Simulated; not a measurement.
**C2H5Cl3Sn: single points with varied inputs**

Aim: run C2H5Cl3Sn under a spread of inputs, and see what each costs and gives.

Program: an electronic-structure code, Gaussian basis. Level of theory: the settings change from run to run. These are calculated values, not measurements.

## (1) The relaxed structure

An earlier PBE0-D4 in a triple-zeta def2 set relaxation fixed the geometry. Sn takes a core potential in def2 sets; no spin-orbit term is included.

SMILES `C[CH2][Sn]([Cl])([Cl])[Cl]`, 11 atoms, charge 0, spin multiplicity 1.

Atoms are counted from 1 here; the program's logs count them from 0.

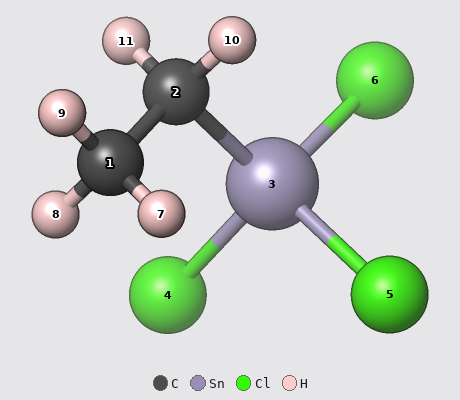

The geometry (carbon dark grey, tin purple, chlorine green, hydrogen pink); atoms are numbered from 1 in the order of the file.

## (2) PBE-QIDH/x2c-TZVPPall

Options: atoms shaken by 0.08 Å.

in.yaml

```yaml
crystal:
  periodic: [false, false, false]
  atoms:
    - {symbol: C, position_ang: [0.706570, -1.425316, 0.259465]}
    - {symbol: C, position_ang: [0.064544, -0.045567, 0.900298]}
    - {symbol: Sn, position_ang: [-0.666847, 1.311403, -0.560058]}
    - {symbol: Cl, position_ang: [-2.083284, 0.277423, -2.067235]}
    - {symbol: Cl, position_ang: [1.201753, 1.667559, -1.955241]}
    - {symbol: Cl, position_ang: [-1.669512, 3.169370, 0.122462]}
    - {symbol: H, position_ang: [1.439621, -1.096288, -0.261276]}
    - {symbol: H, position_ang: [0.056838, -1.871399, -0.343688]}
    - {symbol: H, position_ang: [1.010984, -2.140182, 1.159728]}
    - {symbol: H, position_ang: [0.628562, 0.480913, 1.630983]}
    - {symbol: H, position_ang: [-0.872841, -0.419266, 1.416378]}
basis:
  gaussian: {orbitals: x2c-TZVPPall}
hamiltonian: {xc: {name: PBE-QIDH}}
```

Command:

```console
dft run in.yaml --threads 4 --pin off --events-out ev --progress --plain --max-ram 11315MiB
```

The log of the run:

```text
Functional definition: PBE-QIDH
  name "PBE-QIDH"
  cite "Brémond, Sancho-García, Pérez-Jiménez & Adamo, J. Chem. Phys. 141, 031101 (2014) doi:10.1063/1.4890314"
  cite "Perdew, Burke & Ernzerhof, Phys. Rev. Lett. 77, 3865 (1996) doi:10.1103/PhysRevLett.77.3865"
  parameter a = 3^(-1/3)
  parameter c = 1/3
  exchange = (1 - a)*pbe_x + a*exact_x
  correlation = (1 - c)*pbe_c + c*(mp2_os + mp2_ss)
2090 factors; integrals over basis functions are off by at most 9.2e-4 eV
mean field evaluation 1: about -207855.2323 eV, gradient 4.1e1 eV
mean field evaluation 2: about -207855.3552 eV, gradient 4.1e1 eV
mean field evaluation 4: about -207859.3568 eV, gradient 3.8e0 eV
mean field evaluation 8: about -207859.3915 eV, gradient 2.6e-1 eV
mean field evaluation 16: about -207859.3917 eV, gradient 1.8e-4 eV
mean field -207859.39169489 eV, -7638.6917526313 hartree, gradient 3.1e-6 eV, S^2 0.000000; 0 other end points of the search recorded, 0 dependent functions left out
35 core orbitals not correlated: weight in the atoms' cores, before any rotation towards them, 1.000 or more for the frozen orbitals, at most 0.000 for the correlated occupied ones
reference -207859.39170816 eV, -7638.6917531190 hartree; 24, 24 occupied and 259, 259 virtual orbitals, 2090 factors
second order -38.26342339 eV of doubles, -0.00000000 eV of singles
Total energy: -207872.14618263 eV, -7639.1604714102 hartree
Relativity: scalar
```

It took 17 s on 4 threads of Intel Xeon Platinum 8259CL at 2.50GHz, shared host; peak memory 1.2 GiB.

## (3) CCSD/def2-mTZVP

Set apart from the defaults: relativity set to scalar, correlated electrons set to outside_noble_gas.

in.yaml

```yaml
crystal:
  periodic: [false, false, false]
  atoms:
    - {symbol: C, position_ang: [0.689745, -1.378922, 0.274519]}
    - {symbol: C, position_ang: [0.032861, -0.144539, 0.867405]}
    - {symbol: Sn, position_ang: [-0.588149, 1.228472, -0.638912]}
    - {symbol: Cl, position_ang: [-2.104514, 0.255391, -2.091168]}
    - {symbol: Cl, position_ang: [1.200271, 1.921777, -1.933629]}
    - {symbol: Cl, position_ang: [-1.589599, 3.135114, 0.200187]}
    - {symbol: H, position_ang: [1.581100, -1.125383, -0.302942]}
    - {symbol: H, position_ang: [0.008510, -1.924388, -0.381722]}
    - {symbol: H, position_ang: [0.996141, -2.060660, 1.072350]}
    - {symbol: H, position_ang: [0.706443, 0.417772, 1.517082]}
    - {symbol: H, position_ang: [-0.867606, -0.381633, 1.437432]}
basis:
  gaussian: {orbitals: def2-mTZVP}
hamiltonian: {xc: {name: HF}, pseudopotentials: {relativity: scalar}}
correlation: {method: ccsd, electrons: outside_noble_gas}
```

Launched as before.

The log of the run, shortened:

```text
Functional definition: HF
  name "HF"
  cite "Fock, Z. Phys. 61, 126 (1930) doi:10.1007/BF01340294"
  parent pbe
[...]
1519 factors; integrals over basis functions are off by at most 9.4e-4 eV
[...]
mean field -45564.36742659 eV, -1674.4596182897 hartree, gradient 6.3e-6 eV, S^2 0.000000; 0 other end points of the search recorded, 0 dependent functions left out
26 core orbitals not correlated: weight in the atoms' cores, before any rotation towards them, 0.991 or more for the frozen orbitals, at most 0.009 for the correlated occupied ones
reference -45564.36742659 eV, -1674.4596182897 hartree; 19, 19 occupied and 110, 110 virtual orbitals, 1519 factors
second order -21.03671663 eV of doubles, -0.00000000 eV of singles
cycle   1  -22.08816090 eV  change    -1.1e0 eV  update   9.7e-2
[...]
cycle   8  -22.65594608 eV  change   -1.6e-5 eV  update   2.6e-5
Total energy: -45587.02337267 eV, -1675.2922089513 hartree
Relativity: scalar
```

It took 12 s on 4 threads of Intel Xeon Platinum 8259CL at 2.50GHz, shared host; peak memory 1.2 GiB.

T1 0.010.

## (4) B2GP-PLYP/def2-SVP

Set apart from the defaults: charge -1, multiplicity 2, a grid of angular degree 23.

Edit in.yaml of step 3 so:

```diff
@@ -15,4 +15,6 @@
 basis:
-  gaussian: {orbitals: def2-mTZVP}
-hamiltonian: {xc: {name: HF}, pseudopotentials: {relativity: scalar}}
-correlation: {method: ccsd, electrons: outside_noble_gas}
+  gaussian: {orbitals: def2-SVP, final_grid: {core_spheres: 8, valence_spheres: 7, degree: 23}}
+total_charge: -1
+magnetization: {spin_polarized: true, initial_magnetization: 1}
+hamiltonian: {xc: {name: B2GP-PLYP}}
+output: {forces: true}
```

Launched as before.

The log of the run, shortened:

```text
Functional definition: B2GP-PLYP
  name "B2GP-PLYP"
  cite "Karton, Tarnopolsky, Lamère, Schatz & Martin, J. Phys. Chem. A 112, 12868 (2008) doi:10.1021/jp801805p"
  cite "Becke, Phys. Rev. A 38, 3098 (1988) doi:10.1103/PhysRevA.38.3098"
  cite "Lee, Yang & Parr, Phys. Rev. B 37, 785 (1988) doi:10.1103/PhysRevB.37.785"
[...]
1369 factors; integrals over basis functions are off by at most 1.3e-3 eV
[...]
mean field -45507.14828867 eV, -1672.3568537558 hartree, gradient 4.8e-6 eV, S^2 0.758944; 0 other end points of the search recorded, 0 dependent functions left out
21 core orbitals not correlated: weight in the atoms' cores, before any rotation towards them, 1.000 or more for the frozen orbitals, at most 0.000 for the correlated occupied ones
reference -45507.14844777 eV, -1672.3568596026 hartree; 25, 24 occupied and 87, 88 virtual orbitals, 1369 factors
[...]
Atom 1 at     0.032861    -0.144539     0.867405 Å, force     0.498096    -1.067368     0.871242 eV/Å
Atom 2 at    -0.588149     1.228472    -0.638912 Å, force     0.141949    -0.325185     0.455826 eV/Å
Atom 3 at    -2.104514     0.255391    -2.091168 Å, force    -2.227843    -1.788201    -1.987718 eV/Å
Atom 4 at     1.200271     1.921777    -1.933629 Å, force     2.903553     0.799387    -1.742048 eV/Å
Atom 5 at    -1.589599     3.135114     0.200187 Å, force    -1.513215     2.846122     1.640737 eV/Å
Atom 6 at     1.581100    -1.125383    -0.302942 Å, force     0.181570     0.110572    -0.192135 eV/Å
Atom 7 at     0.008510    -1.924388    -0.381722 Å, force    -0.180416    -0.073834    -0.210078 eV/Å
Atom 8 at     0.996141    -2.060660     1.072350 Å, force     0.196154    -0.393584     0.069976 eV/Å
Atom 9 at     0.706443     0.417772     1.517082 Å, force     0.241254     0.048369     0.277389 eV/Å
Atom 10 at    -0.867606    -0.381633     1.437432 Å, force    -0.202822    -0.176994     0.255024 eV/Å
Dipole moment:     0.216473    -0.470407     0.443506 e Å
```

It took 11 s on 4 threads of Intel Xeon Platinum 8259CL at 2.50GHz, shared host; peak memory 0.91 GiB.

Largest force 3.617 eV/Å, ⟨S²⟩ 0.759.

## (5) BHLYP/def2-mTZVP

Options: atoms shaken by 0.03 Å, density fitting with def2-universal-jkfit, D4 dispersion.

in.yaml

```yaml
crystal:
  periodic: [false, false, false]
  atoms:
    - {symbol: C, position_ang: [0.738793, -1.380905, 0.304487]}
    - {symbol: C, position_ang: [-0.012615, -0.134119, 0.865290]}
    - {symbol: Sn, position_ang: [-0.597467, 1.232693, -0.576867]}
    - {symbol: Cl, position_ang: [-2.079112, 0.235214, -2.119818]}
    - {symbol: Cl, position_ang: [1.177327, 1.894972, -1.937126]}
    - {symbol: Cl, position_ang: [-1.596979, 3.155521, 0.197878]}
    - {symbol: H, position_ang: [1.538607, -1.139307, -0.373896]}
    - {symbol: H, position_ang: [0.042187, -1.924144, -0.416653]}
    - {symbol: H, position_ang: [1.013455, -2.045627, 1.022645]}
    - {symbol: H, position_ang: [0.656527, 0.446135, 1.500660]}
    - {symbol: H, position_ang: [-0.878151, -0.396129, 1.465660]}
basis:
  gaussian: {orbitals: def2-mTZVP, fitting: {mean_field: def2-universal-jkfit}}
hamiltonian: {xc: {name: BHLYP}, dispersion: d4}
output: {forces: true}
```

Launched as before.

The log of the run, shortened:

```text
Functional definition: BHLYP
  name "BHLYP"
  cite "Becke, J. Chem. Phys. 98, 1372 (1993) doi:10.1063/1.464304"
  cite "Becke, Phys. Rev. A 38, 3098 (1988) doi:10.1103/PhysRevA.38.3098"
  cite "Lee, Yang & Parr, Phys. Rev. B 37, 785 (1988) doi:10.1103/PhysRevB.37.785"
[...]
842 factors; integrals over basis functions are off by at most 4.3e-1 eV
[...]
mean field -45556.73657868 eV, -1674.1791898013 hartree, gradient 2.8e-5 eV, S^2 0.000000; 0 other end points of the search recorded, 0 dependent functions left out
[...]
reference -45556.73680259 eV, -1674.1791980300 hartree; 45, 45 occupied and 110, 110 virtual orbitals, 842 factors
Total energy: -45557.24928358 eV, -1674.1980313589 hartree
Atom 0 at     0.738793    -1.380905     0.304487 Å, force    -3.102260     1.477467    -3.618307 eV/Å
Atom 1 at    -0.012615    -0.134119     0.865290 Å, force     1.301885    -0.904525     0.763019 eV/Å
Atom 2 at    -0.597467     1.232693    -0.576867 Å, force    -0.403701    -0.017345    -1.389208 eV/Å
Atom 3 at    -2.079112     0.235214    -2.119818 Å, force     0.180114     0.186214     0.313834 eV/Å
Atom 4 at     1.177327     1.894972    -1.937126 Å, force    -0.007598     0.009927     0.138038 eV/Å
Atom 5 at    -1.596979     3.155521     0.197878 Å, force    -0.107794     0.196522     0.136692 eV/Å
Atom 6 at     1.538607    -1.139307    -0.373896 Å, force     0.565311     0.345297     0.435035 eV/Å
Atom 7 at     0.042187    -1.924144    -0.416653 Å, force     0.707812     0.517289     1.268022 eV/Å
Atom 8 at     1.013455    -2.045627     1.022645 Å, force     0.893707    -1.537731     2.018512 eV/Å
Atom 9 at     0.656527     0.446135     1.500660 Å, force    -0.141899    -0.196676     0.080617 eV/Å
Atom 10 at    -0.878151    -0.396129     1.465660 Å, force     0.114424    -0.076440    -0.146255 eV/Å
Dipole moment:     0.262319    -0.502098     0.695041 e Å
```

Run time: 2.5 s. Hardware: 4 threads of Intel Xeon Platinum 8259CL at 2.50GHz, shared host; peak memory 0.39 GiB.

Largest force 4.990 eV/Å, dipole 4.31 D.

## (6) PBE0/def2-TZVPP

Options: D3(BJ) with three-body dispersion.

in.yaml

```yaml
crystal:
  periodic: [false, false, false]
  atoms:
    - {symbol: C, position_ang: [0.689745, -1.378922, 0.274519]}
    - {symbol: C, position_ang: [0.032861, -0.144539, 0.867405]}
    - {symbol: Sn, position_ang: [-0.588149, 1.228472, -0.638912]}
    - {symbol: Cl, position_ang: [-2.104514, 0.255391, -2.091168]}
    - {symbol: Cl, position_ang: [1.200271, 1.921777, -1.933629]}
    - {symbol: Cl, position_ang: [-1.589599, 3.135114, 0.200187]}
    - {symbol: H, position_ang: [1.581100, -1.125383, -0.302942]}
    - {symbol: H, position_ang: [0.008510, -1.924388, -0.381722]}
    - {symbol: H, position_ang: [0.996141, -2.060660, 1.072350]}
    - {symbol: H, position_ang: [0.706443, 0.417772, 1.517082]}
    - {symbol: H, position_ang: [-0.867606, -0.381633, 1.437432]}
basis:
  gaussian: {orbitals: def2-TZVPP}
hamiltonian: {xc: {name: PBE0}, dispersion: d3bjatm}
```

The command is unchanged.

The log of the run:

```text
Functional definition: PBE0
  name "PBE0"
  cite "Adamo & Barone, J. Chem. Phys. 110, 6158 (1999) doi:10.1063/1.478522"
  cite "Perdew, Burke & Ernzerhof, Phys. Rev. Lett. 77, 3865 (1996) doi:10.1103/PhysRevLett.77.3865"
  parent pbe
  parameter a = 0.25
  parameter kappa = 0.804
  parameter beta = 0.06672455060314922
  exchange = (1 - a)*pbe_x(kappa = kappa, mu = beta*pi^2/3) + a*exact_x
  correlation = pbe_c(beta = beta)
2091 factors; their error is unknown
mean field evaluation 1: about -45537.8541 eV, gradient 6.0e1 eV
mean field evaluation 2: about -45530.4959 eV, gradient 7.8e1 eV
mean field evaluation 4: about -45546.2622 eV, gradient 3.9e0 eV
mean field evaluation 8: about -45546.4548 eV, gradient 4.7e-1 eV
mean field evaluation 16: about -45546.4551 eV, gradient 4.8e-5 eV
mean field -45546.45508146 eV, -1673.8013517474 hartree, gradient 4.8e-5 eV, S^2 0.000000; 0 other end points of the search recorded, 0 dependent functions left out
reference -45546.45511887 eV, -1673.8013531225 hartree; 45, 45 occupied and 263, 263 virtual orbitals, 2091 factors
Total energy: -45546.78075298 eV, -1673.8133199551 hartree
```

It took 6 s on 4 threads of Intel Xeon Platinum 8259CL at 2.50GHz, shared host; peak memory 0.97 GiB.

(Part 1 of 2 ends here.)
